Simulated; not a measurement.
# CHF3 on TaN (100), part 2 of 4

The task, for TaN: adsorb CHF3 from several starts and take the binding apart.

DFT PBE+D3(BJ), scalar-relativistic, plane waves, PAW. Earlier steps stand in the parts before.

## 3. CHF3, tilted, over a top (N) site

The input, input.yaml:

```yaml
crystal:
  lattice:
    - [6.2014901218, 0.0, 0.0]
    - [0.0, 6.2014901218, 0.0]
    - [0.0, 0.0, 24.1781157186]
  atoms:
    - { symbol: Ta, position: [0.5, 0.5, 0.3308777282] }
    - { symbol: Ta, position: [0.5, 0.0, 0.3308777282] }
    - { symbol: Ta, position: [0.0, 0.5, 0.3308777282] }
    - { symbol: Ta, position: [0.0, 0.0, 0.3308777282] }
    - { symbol: "N", position: [0.25, 0.25, 0.3308777282] }
    - { symbol: "N", position: [0.25, 0.75, 0.3308777282] }
    - { symbol: "N", position: [0.75, 0.25, 0.3308777282] }
    - { symbol: "N", position: [0.75, 0.75, 0.3308777282] }
    - { symbol: Ta, position: [0.75, 0.75, 0.4244387203] }
    - { symbol: Ta, position: [0.75, 0.25, 0.4244387203] }
    - { symbol: Ta, position: [0.25, 0.75, 0.4244387203] }
    - { symbol: Ta, position: [0.25, 0.25, 0.4244387203] }
    - { symbol: "N", position: [0.5, 0.5, 0.4200160014] }
    - { symbol: "N", position: [0.5, 0.0, 0.4200160014] }
    - { symbol: "N", position: [0.0, 0.5, 0.4200160014] }
    - { symbol: "N", position: [0.0, 0.0, 0.4200160014] }
    - { symbol: Ta, position: [0.0, 0.0, 0.5092215948] }
    - { symbol: Ta, position: [0.0, 0.5, 0.5092215948] }
    - { symbol: Ta, position: [0.5, 0.0, 0.5092215948] }
    - { symbol: Ta, position: [0.5, 0.5, 0.5092215948] }
    - { symbol: "N", position: [0.75, 0.75, 0.5222188628] }
    - { symbol: "N", position: [0.75, 0.25, 0.5222188628] }
    - { symbol: "N", position: [0.25, 0.75, 0.5222188628] }
    - { symbol: "N", position: [0.25, 0.25, 0.5222188628] }
    - { symbol: F, position: [0.4737548644, 0.5346599539, 0.6280252883] }
    - { symbol: C, position: [0.4004952333, 0.3478561187, 0.6528369819] }
    - { symbol: F, position: [0.5717137716, 0.2091922202, 0.6612785] }
    - { symbol: F, position: [0.25, 0.25, 0.6190005982] }
    - { symbol: H, position: [0.3250140936, 0.387761791, 0.6931585691] }
basis:
  ecutwfc: 420
kpoints:
  mp_grid: { grid: [3, 3, 1] }
hamiltonian:
  xc: pbe
  dispersion: d3bj
scf:
  occupations: { method: gaussian, width: 0.1 }
output:
  forces: true
  eigenvalues: true
  write_density: true
  write_potential: true
  elf: true
  volumetric_format: npy
relax:
  adjacent_minimum: "off"
  f_tol: 0.04
  max_steps: 100
  constraints: [{ sites: [0, 1, 2, 3, 4, 5, 6, 7] }]
efield:
  axis: 3
  dipole_correction: true
  ramp_width: 0.04
```

Run with:

```bash
$ dft run input.yaml --threads 4 --pin off --max-ram 10240MiB --backend cpu --events-out ev --progress --plain --runs-dir out
```

The log of the run:

```text
Warning: RAYON_NUM_THREADS=4 ignored (pool sized by the plan → 4); use --threads N
[... 12 set-up lines as earlier in the session ...]
Crystal: 29 atoms, lattice volume = 929.854 Å³
Basis set: ecut = 420 eV, 18221 PW (Γ), exchange–correlation on 90×90×324 points (8 copies of the dense FFT grid, shifted against one another)
Bands: 150, of which v1, the nominal top of the filled ones, is band 121 counted from 1 (120 counted from 0)
[... 1 set-up line as earlier in the session ...]
Space group: P1 (ITA 1), of the structure as read, at distance tolerance 9.8e-5 Å
k-points: 5 of 9 (time reversal used)
[... 14 set-up lines as earlier in the session ...]
SCF iter   1: F=—  HF=-126506.720622 eV  |F-HF|=—  |Δ(HF+E_count)|=         —  Δρ=8.29e-3  dr2=7.32e0  ethr=1.77e-3  p=0.099 e·Å  D=1.93e-2 V/Å  ΔV_dip=-0.47 eV  dr2_dipole=1.18e0  V_vac-E_F(+/−)=3.15/3.62 eV  ⟨swp⟩=9.0  Hψ=4000  notcnv=0
efield: sawtooth ramp at fractional position 0.9920 (placed from the atoms, in the widest stretch of the axis that holds none; the zero of the levels goes with the place), width 0.0400; the density the first Hamiltonian is built on has a dipole p = 0.099 e·Å; the dipole correction subtracts the counter field D = 1.93e-2 V/Å, which shifts the + side's vacuum level by -0.47 eV against the − side's; the planar-averaged density in the ramp window peaks in size at 3.6e-5 e/Å³
preconditioner: auto → LDOS  [metal: Δε(μ)=0.011 eV  Ē_g=9.272 eV  σ=0.100 eV  W_gap=0.06  n_scr=156 (ndim 8)  ℏωp=14.4 eV  f_vac=0.603  D(μ)=17.89/eV (n_scr^D=102)  β→1.0]
SCF iter   2: F=—  HF=-126506.398829 eV  |F-HF|=—  |Δ(HF+E_count)|=   3.22e-1  Δρ=3.72e-3  dr2=3.94e-1  ethr=1.77e-3  p=0.448 e·Å  D=8.72e-2 V/Å  ΔV_dip=-2.11 eV  dr2_dipole=8.13e-2  V_vac-E_F(+/−)=1.66/3.77 eV  ⟨swp⟩=2.6  Hψ=1206  notcnv=0  defer=60
SCF iter   3: F=—  HF=-126506.409537 eV  |F-HF|=—  |Δ(HF+E_count)|=   1.07e-2  Δρ=4.29e-3  dr2=2.13e-1  ethr=1.63e-4  p=0.412 e·Å  D=8.02e-2 V/Å  ΔV_dip=-1.94 eV  dr2_dipole=1.33e-2  V_vac-E_F(+/−)=1.83/3.77 eV  ⟨swp⟩=3.0  Hψ=1282  notcnv=0  defer=76
SCF iter   4: F=—  HF=-126506.376111 eV  |F-HF|=—  |Δ(HF+E_count)|=   3.34e-2  Δρ=1.80e-3  dr2=3.00e-2  ethr=8.79e-5  p=0.441 e·Å  D=8.59e-2 V/Å  ΔV_dip=-2.08 eV  dr2_dipole=1.98e-3  V_vac-E_F(+/−)=1.71/3.79 eV  ⟨swp⟩=3.0  Hψ=1155  notcnv=0  defer=73
SCF iter   5: F=—  HF=-126506.370942 eV  |F-HF|=—  |Δ(HF+E_count)|=   5.17e-3  Δρ=3.12e-4  dr2=1.98e-3  ethr=1.24e-5  p=0.441 e·Å  D=8.59e-2 V/Å  ΔV_dip=-2.08 eV  dr2_dipole=5.90e-5  V_vac-E_F(+/−)=1.73/3.80 eV  ⟨swp⟩=3.2  Hψ=1138  notcnv=0  defer=69
SCF iter   6: F=—  HF=-126506.371067 eV  |F-HF|=—  |Δ(HF+E_count)|=   1.25e-4  Δρ=2.19e-4  dr2=4.74e-4  ethr=8.17e-7  p=0.437 e·Å  D=8.50e-2 V/Å  ΔV_dip=-2.05 eV  dr2_dipole=9.10e-6  V_vac-E_F(+/−)=1.76/3.82 eV  ⟨swp⟩=2.6  Hψ=1066  notcnv=0  defer=69
SCF iter   7: F=—  HF=-126506.371006 eV  |F-HF|=—  |Δ(HF+E_count)|=   6.03e-5  Δρ=8.40e-5  dr2=9.97e-5  ethr=1.96e-7  p=0.437 e·Å  D=8.50e-2 V/Å  ΔV_dip=-2.06 eV  dr2_dipole=2.14e-6  V_vac-E_F(+/−)=1.77/3.83 eV  ⟨swp⟩=3.2  Hψ=1262  notcnv=0  defer=66
SCF iter   8: F=-126506.371012 eV  HF=-126506.371015 eV  |F-HF|=2.49e-6  |Δ(HF+E_count)|=   8.27e-6  Δρ=2.47e-5  dr2=1.20e-5  ethr=1.65e-8  p=0.438 e·Å  D=8.53e-2 V/Å  ΔV_dip=-2.06 eV  dr2_dipole=1.13e-7  V_vac-E_F(+/−)=1.77/3.83 eV  ⟨swp⟩=33.0  Hψ=10167  notcnv=0
SCF 1 converged in 8 iterations: F = -126506.371012 eV  dr2 = 1.20e-5
relax step   1: F+E_penalty+E_count = -126506.37101219 eV  Δ(F+E_penalty+E_count) = +0.000e0 eV  max|allowed force component| = 1.937e0 eV/Å  Δτ_max = 0.0000 Å  (8 SCF iters, dr2 threshold 4.00e-5 eV, accepted)
[... from here on, the SCF cycles and remarks between the steps are left out, and one step in 2 is shown ...]
relax step   2: F+E_penalty+E_count = -126506.67113915 eV  Δ(F+E_penalty+E_count) = -3.001e-1 eV  max|allowed force component| = 7.803e-1 eV/Å  Δτ_max = 0.1946 Å  (6 SCF iters, dr2 threshold 1.00e-4 eV, accepted)
relax step   4: F+E_penalty+E_count = -126506.95699805 eV  Δ(F+E_penalty+E_count) = -1.538e-1 eV  max|allowed force component| = 4.357e-1 eV/Å  Δτ_max = 0.1951 Å  (8 SCF iters, dr2 threshold 1.80e-5 eV, accepted)
relax step   6: F+E_penalty+E_count = -126507.07326370 eV  Δ(F+E_penalty+E_count) = -1.046e-1 eV  max|allowed force component| = 4.119e-1 eV/Å  Δτ_max = 0.0753 Å  (6 SCF iters, dr2 threshold 1.00e-4 eV, accepted)
relax step   8: F+E_penalty+E_count = -126506.77251653 eV  Δ(F+E_penalty+E_count) = +4.133e-1 eV  max|allowed force component| = 1.841e0 eV/Å  Δτ_max = 0.1924 Å  (8 SCF iters, dr2 threshold 2.25e-5 eV, rejected (line search))
relax step  10: F+E_penalty+E_count = -126507.35279380 eV  Δ(F+E_penalty+E_count) = -7.553e-2 eV  max|allowed force component| = 1.786e-1 eV/Å  Δτ_max = 0.1000 Å  (7 SCF iters, dr2 threshold 2.27e-5 eV, accepted)
relax step  12: F+E_penalty+E_count = -126507.39158337 eV  Δ(F+E_penalty+E_count) = -2.252e-2 eV  max|allowed force component| = 1.636e-1 eV/Å  Δτ_max = 0.0683 Å  (7 SCF iters, dr2 threshold 1.20e-5 eV, accepted)
relax step  14: F+E_penalty+E_count = -126507.43454576 eV  Δ(F+E_penalty+E_count) = -2.117e-2 eV  max|allowed force component| = 2.603e-1 eV/Å  Δτ_max = 0.0507 Å  (5 SCF iters, dr2 threshold 1.00e-4 eV, accepted)
relax step  16: F+E_penalty+E_count = -126507.44874356 eV  Δ(F+E_penalty+E_count) = -5.084e-3 eV  max|allowed force component| = 1.088e-1 eV/Å  Δτ_max = 0.0426 Å  (5 SCF iters, dr2 threshold 1.90e-5 eV, accepted)
relax step  18: F+E_penalty+E_count = -126507.45149346 eV  Δ(F+E_penalty+E_count) = -1.043e-3 eV  max|allowed force component| = 3.897e-2 eV/Å  Δτ_max = 0.0202 Å  (6 SCF iters, dr2 threshold 2.02e-6 eV, accepted)
relax step  20: F+E_penalty+E_count = -126507.45214789 eV  Δ(F+E_penalty+E_count) = -6.543e-4 eV  max|allowed force component| = 2.151e-2 eV/Å  Δτ_max = 0.0359 Å  (7 SCF iters, accepted)
relax step  22: F+E_penalty+E_count = -126507.45437432 eV  Δ(F+E_penalty+E_count) = -9.540e-4 eV  max|allowed force component| = 1.174e-1 eV/Å  Δτ_max = 0.0714 Å  (6 SCF iters, dr2 threshold 2.53e-6 eV, accepted)
relax step  24: F+E_penalty+E_count = -126507.45737876 eV  Δ(F+E_penalty+E_count) = -1.662e-3 eV  max|allowed force component| = 1.745e-1 eV/Å  Δτ_max = 0.0821 Å  (5 SCF iters, dr2 threshold 2.51e-5 eV, accepted)
relax step  26: F+E_penalty+E_count = -126507.46110226 eV  Δ(F+E_penalty+E_count) = -2.457e-3 eV  max|allowed force component| = 2.026e-1 eV/Å  Δτ_max = 0.0827 Å  (6 SCF iters, dr2 threshold 5.75e-5 eV, accepted)
relax step  28: F+E_penalty+E_count = -126507.46460954 eV  Δ(F+E_penalty+E_count) = -2.248e-7 eV  max|allowed force component| = 1.456e-2 eV/Å  Δτ_max = 0.0000 Å  (3 SCF iters, accepted)
relax step  30: F+E_penalty+E_count = -126507.46771914 eV  Δ(F+E_penalty+E_count) = -1.660e-3 eV  max|allowed force component| = 9.425e-2 eV/Å  Δτ_max = 0.0394 Å  (5 SCF iters, dr2 threshold 4.35e-5 eV, accepted)
relax step  32: F+E_penalty+E_count = -126507.46974152 eV  Δ(F+E_penalty+E_count) = -8.286e-4 eV  max|allowed force component| = 8.592e-2 eV/Å  Δτ_max = 0.0959 Å  (7 SCF iters, accepted)
relax step  34: F+E_penalty+E_count = -126507.47056735 eV  Δ(F+E_penalty+E_count) = -3.910e-4 eV  max|allowed force component| = 6.360e-2 eV/Å  Δτ_max = 0.0461 Å  (5 SCF iters, dr2 threshold 6.68e-6 eV, accepted)
relax step  36: F+E_penalty+E_count = -126507.47104225 eV  Δ(F+E_penalty+E_count) = -1.084e-4 eV  max|allowed force component| = 1.082e-1 eV/Å  Δτ_max = 0.1017 Å  (10 SCF iters, accepted)
relax step  38: F+E_penalty+E_count = -126507.47157983 eV  Δ(F+E_penalty+E_count) = -2.474e-4 eV  max|allowed force component| = 7.982e-3 eV/Å  Δτ_max = 0.0271 Å  (7 SCF iters, accepted)
WARN: The output density's exchange-correlation potential varies sharply where the density is thin. Do not read a vacuum level from v_tot or v_xc, or from such a field of the output density. On a cell that repeats whose density bears no net charge and no dipole along the vacuum's axis use v_es (v_loc + v_h of the components); under efield.dipole_correction with no amplitude use v_es + v_field, which holds any external_charges[].barrier, or the levels of the report's work_function block, which leave it out; under a non-zero efield.amplitude the vacuum is tilted and has no level; on a cell that repeats and bears such a dipole with no correction it is tilted too, and efield.dipole_correction with no amplitude gives each side of its ramp a level where efield: is served; in a cell that repeats whose density bears a net charge (total_charge, or a fill off its count) it is curved and has none; of a slab under crystal.periodic whose density bears no net charge use v_es, which has a level on each side, short of where the two are joined; of another it falls or rises all the way out and has none; of a slab beside external_charges read slab_vacuum_level instead, which it has where they leave it neutral. The grid or the basis barely resolves most such structure, and the values can differ between equally converged runs; as a rule a tighter scf.convergence.dr2_threshold does not remove it. Where the density itself ripples (under the LDA too) a higher basis.ecutwfc lessens it. The files hold the spikes' plane waves up to the density's cutoff. Files: v_tot_of_output_density and the like, and their columns of v_z.tsv (output.write_potential); v_xc_of_output_density and the like, and their columns of v_comp_z.tsv (output.write_potential_components). Measured: with its Gaussian average of σ = 0.25 Å subtracted twice, the exchange-correlation potential is over 0.1 eV at 1509 of the grid points where the equally averaged density (valence and model cores) is under 1e-3 e/Å³, and 1.02 eV at the most among them, at an averaged density of 9.4e-4 e/Å³. The input density's (outcome.potential() and, of a run that writes arrays, v_tot and v_xc) is over 0.1 eV, so measured, at 1513 points of its own thin density, 1.02 eV at the most. See output.write_potential in the manual, Limitations
SCF converged after 7 iterations
Free energy (F): -126507.471580 eV
Harris-Foulkes:  -126507.471580 eV  (|F-HF|=1.76e-9)
Internal energy: -126507.423994 eV  (E = F + TS)
E sigma→0 (E₀):  -126507.447787 eV
Entropy (-TS):   -0.047586 eV (-1.641 meV/atom)
Fermi energy:    4.359322 eV
Dipole field:    D = 0.082567 V/Å  (p = 0.424286 e·Å, saw-weighted, corrected)
Work function:   Φ+ = 1.7437 eV   Φ− = 3.7400 eV
Levels:          The Fermi level and band energies are counted from a zero that moves with the ramp; work functions are not
--- Per-component energies (eV) ---
  E_band       = -4420.191205
  E_kinetic    = 6685.733540
  E_local      = -254390.570433  (includes V_loc(G=0)·N_el)
  E_nonlocal   = 966.030865
  E_hartree    = 123909.676770
  E_xc         = -3636.876464
  E_vxc        = -3740.831136  (∫ρ·V_xc dr)
  E_paw        = -102988.215299  (= ΣΔE_a)
  E_vpaw       = -1792.107947  (= ΣTr[D̂ρ^β])
  E_aug_tail   = 0.007687  (compensation charges beyond the density's cutoff)
  E_efield     = 0.017516  (sawtooth field / dipole correction)
  E_vefield    = 32.187948  (∫n·V_field dr)
  E_ewald      = 102954.437815
  E_disp       = -7.665991  (pairwise vdW)
  E_smearing   = -0.047586  (= −TS)
  E_closure    = 0.000000  (closes the sum)
  Σ components = -126507.471580   (vs F -126507.471580, Δ=0.00e0)
--- Forces (eV/Å), atoms counted from 1 ---
  atom   1  Ta    -0.20346471     0.39825253     1.53565297
  atom   2  Ta    -0.21531909    -0.39134966     1.47017718
  atom   3  Ta     0.21240713    -0.36183805     1.46983700
  atom   4  Ta     0.20509739     0.36813872     1.42575291
  atom   5  N      0.36254047     0.00380667    -2.01482023
  atom   6  N     -0.35717072    -0.01016364    -2.01695257
  atom   7  N      0.20668555    -0.00876167    -0.93185491
  atom   8  N     -0.20727857    -0.00251073    -0.93973608
  atom   9  Ta     0.00160115    -0.00103222    -0.00035369
  atom  10  Ta     0.00102543     0.00074031     0.00058246
  atom  11  Ta     0.00012623    -0.00015836     0.00020225
  atom  12  Ta     0.00014968     0.00022825    -0.00001659
  atom  13  N     -0.00024235     0.00040842    -0.00006624
  atom  14  N     -0.00057960     0.00023162    -0.00000696
  atom  15  N     -0.00025593    -0.00005005     0.00027879
  atom  16  N      0.00040721    -0.00033250     0.00093602
  atom  17  Ta     0.00022094     0.00004505    -0.00054070
  atom  18  Ta    -0.00058955    -0.00006520    -0.00204500
  atom  19  Ta    -0.00032314     0.00071652     0.00270976
  atom  20  Ta     0.00115900    -0.00014529     0.00068833
  atom  21  N     -0.00061245    -0.00000238    -0.00017540
  atom  22  N     -0.00049327    -0.00039896     0.00068078
  atom  23  N     -0.00067213    -0.00049476     0.00005403
  atom  24  N     -0.00052262     0.00068062     0.00003944
  atom  25  F     -0.00454778    -0.00798178     0.00409136
  atom  26  C     -0.00357308     0.00406740    -0.00547007
  atom  27  F     -0.00138502     0.00763995    -0.00048132
  atom  28  F      0.00719895    -0.00152289     0.00168761
  atom  29  H     -0.00156582     0.00183606    -0.00081598
  max |Σ_I F_I| component: 3.52e-5 eV/Å
--- Band table (eV; the first three rows and the last of 5) ---
[... 4 lines left out ...]
--- Relaxed structure (38 steps of the walk, 37 accepted, 0 SCFs on fresh bases) ---
  F+E_penalty+E_count = -126507.47157983 eV   max|allowed force component| = 7.982e-3 eV/Å
  atoms:
    - { symbol: Ta, position: [0.49999999999999994, 0.49999999999999994, 0.33087772819999994] }
    - { symbol: Ta, position: [0.49999999999999994, 0.0, 0.33087772819999994] }
    - { symbol: Ta, position: [0.0, 0.49999999999999994, 0.33087772819999994] }
    - { symbol: Ta, position: [0.0, 0.0, 0.33087772819999994] }
    - { symbol: N, position: [0.24999999999999997, 0.24999999999999997, 0.33087772819999994] }
    - { symbol: N, position: [0.24999999999999997, 0.75, 0.33087772819999994] }
    - { symbol: N, position: [0.75, 0.24999999999999997, 0.33087772819999994] }
    - { symbol: N, position: [0.75, 0.75, 0.33087772819999994] }
    - { symbol: Ta, position: [0.7299583773998229, 0.7497520339633506, 0.42294574546405866] }
    - { symbol: Ta, position: [0.7703750953701541, 0.24923241073020885, 0.42300018629703856] }
    - { symbol: Ta, position: [0.2785179986686416, 0.7495320880993848, 0.4192225302376879] }
    - { symbol: Ta, position: [0.2212364742015038, 0.24947143039134678, 0.41923501581769734] }
    - { symbol: N, position: [0.49739518054324566, 0.4676284037297779, 0.41934150379934615] }
    - { symbol: N, position: [0.49715140444207284, 0.031288277685911664, 0.41953487129367933] }
    - { symbol: N, position: [0.0027566191366080535, 0.5311302442066578, 0.4194454188400943] }
    - { symbol: N, position: [0.002949415290210163, -0.03222611124376646, 0.41957679854748514] }
    - { symbol: Ta, position: [-0.01116343877064833, 0.007072413563552225, 0.5062894015609763] }
    - { symbol: Ta, position: [-0.01167420111166247, 0.492221843544895, 0.5061361010519347] }
    - { symbol: Ta, position: [0.5115081709090149, -0.008245277909543611, 0.5061795689173592] }
    - { symbol: Ta, position: [0.5112780228099493, 0.5072089473994585, 0.5059033734900662] }
    - { symbol: N, position: [0.757607061380299, 0.7497233808617052, 0.5243428982574708] }
    - { symbol: N, position: [0.742667851652414, 0.2493595799415627, 0.5241069419413559] }
    - { symbol: N, position: [0.25210977964783304, 0.7496277297238678, 0.5143318970528159] }
    - { symbol: N, position: [0.24819962498223508, 0.2497097537926686, 0.5142529295645388] }
    - { symbol: F, position: [0.4695668463788243, 0.49565898392978497, 0.6359275353835304] }
    - { symbol: C, position: [0.34278577557897233, 0.36498856954536557, 0.6668097316043935] }
    - { symbol: F, position: [0.3917436014026477, 0.1581347662909388, 0.6551643370712326] }
    - { symbol: F, position: [0.1348946302606099, 0.4011881049056169, 0.6532374166915605] }
    - { symbol: H, position: [0.3691044344048143, 0.39815228706612715, 0.7109755814661471] }
```

It took 25 min on 4 threads of Arm Neoverse V1, shared host; peak memory 2.9 GiB.

The steps of the relaxation:

```
step  energy from step 1 (eV/cell)  largest force component (eV/Å)
   1                        0.0000                          1.9373
   2                       -0.3001                          0.7803
   3                       -0.4321                          0.3329
   4                       -0.5860                          0.4357
   5                       -0.5977                          1.3919
   6                       -0.7023                          0.4119
   7                       -0.8148                          0.5065
   8                       -0.4015                          1.8410
   9                       -0.9062                          0.2762
  10                       -0.9818                          0.1786
  11                       -0.9981                          0.1694
  12                       -1.0206                          0.1636
  13                       -1.0424                          0.3342
  14                       -1.0635                          0.2603
  15                       -1.0726                          0.1895
  16                       -1.0777                          0.1088
  17                       -1.0794                          0.0782
  18                       -1.0805                          0.0390
  19                       -1.0805                          0.0390
  20                       -1.0811                          0.0215
  21                       -1.0824                          0.0912
  22                       -1.0834                          0.1174
  23                       -1.0847                          0.1585
  24                       -1.0864                          0.1745
  25                       -1.0876                          0.2398
  26                       -1.0901                          0.2026
  27                       -1.0936                          0.0146
  28                       -1.0936                          0.0146
  29                       -1.0950                          0.2092
  30                       -1.0967                          0.0942
  31                       -1.0979                          0.0694
  32                       -1.0987                          0.0859
  33                       -1.0992                          0.0838
  34                       -1.0996                          0.0636
  35                       -1.0999                          0.0495
  36                       -1.1000                          0.1082
  37                       -1.1003                          0.0597
  38                       -1.1006                          0.0080
```

Step 1 is the start. Step 8 was tried and not accepted.

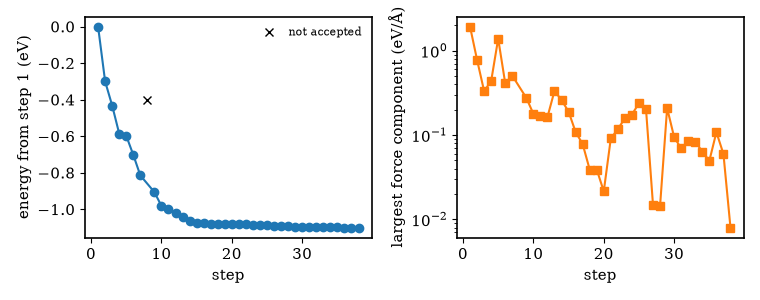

Energy and largest force along the relaxation.

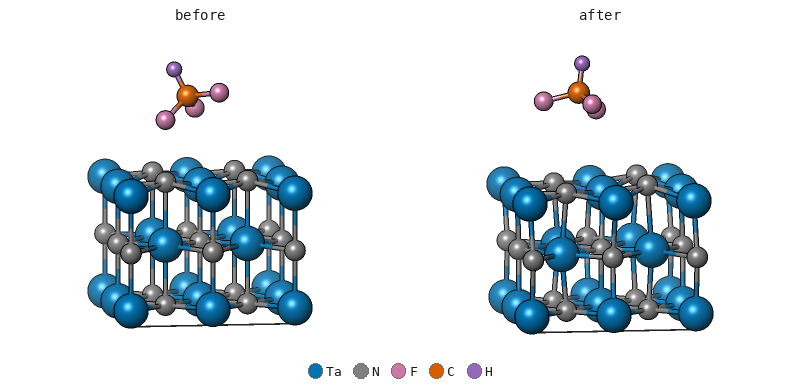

Before and after, at one scale.

Read from this run: work function 1.74 eV (top face), 3.74 eV (bottom face); dipole along +c 0.424 e·Å per cell.

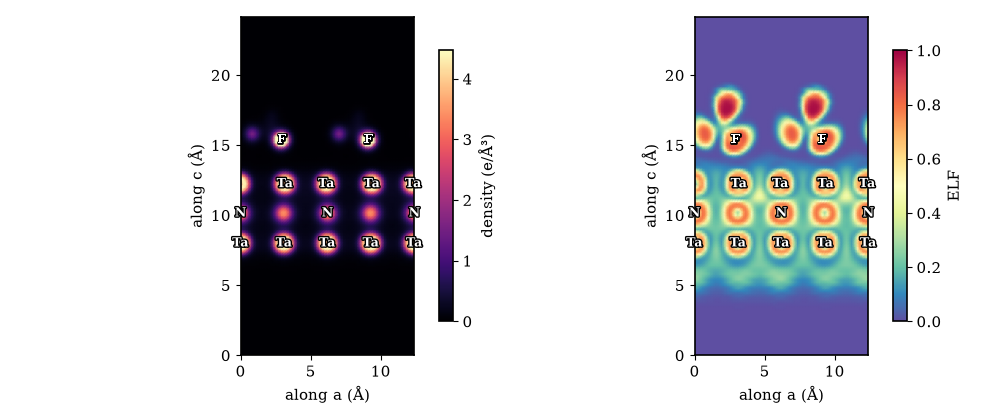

Density (left) and ELF (right) in a lattice plane of the grid's cell (edges 6.20 and 24.18 Å, at 0.507 of the third edge), which holds Ta and N and F. Only atoms in the plane are labelled; the density scale stops at 4.47 e/Å³. Both are smooth fields of the valence electrons: close to the nuclei they are not physical.

Outside the cores ELF peaks at 1.00 at H; 0.86 beside F, off the lines to its neighbours, 0.6 Å from F; 0.84 in the shell around N, 0.7 Å from N.

(Part 2 of 4 ends here.)
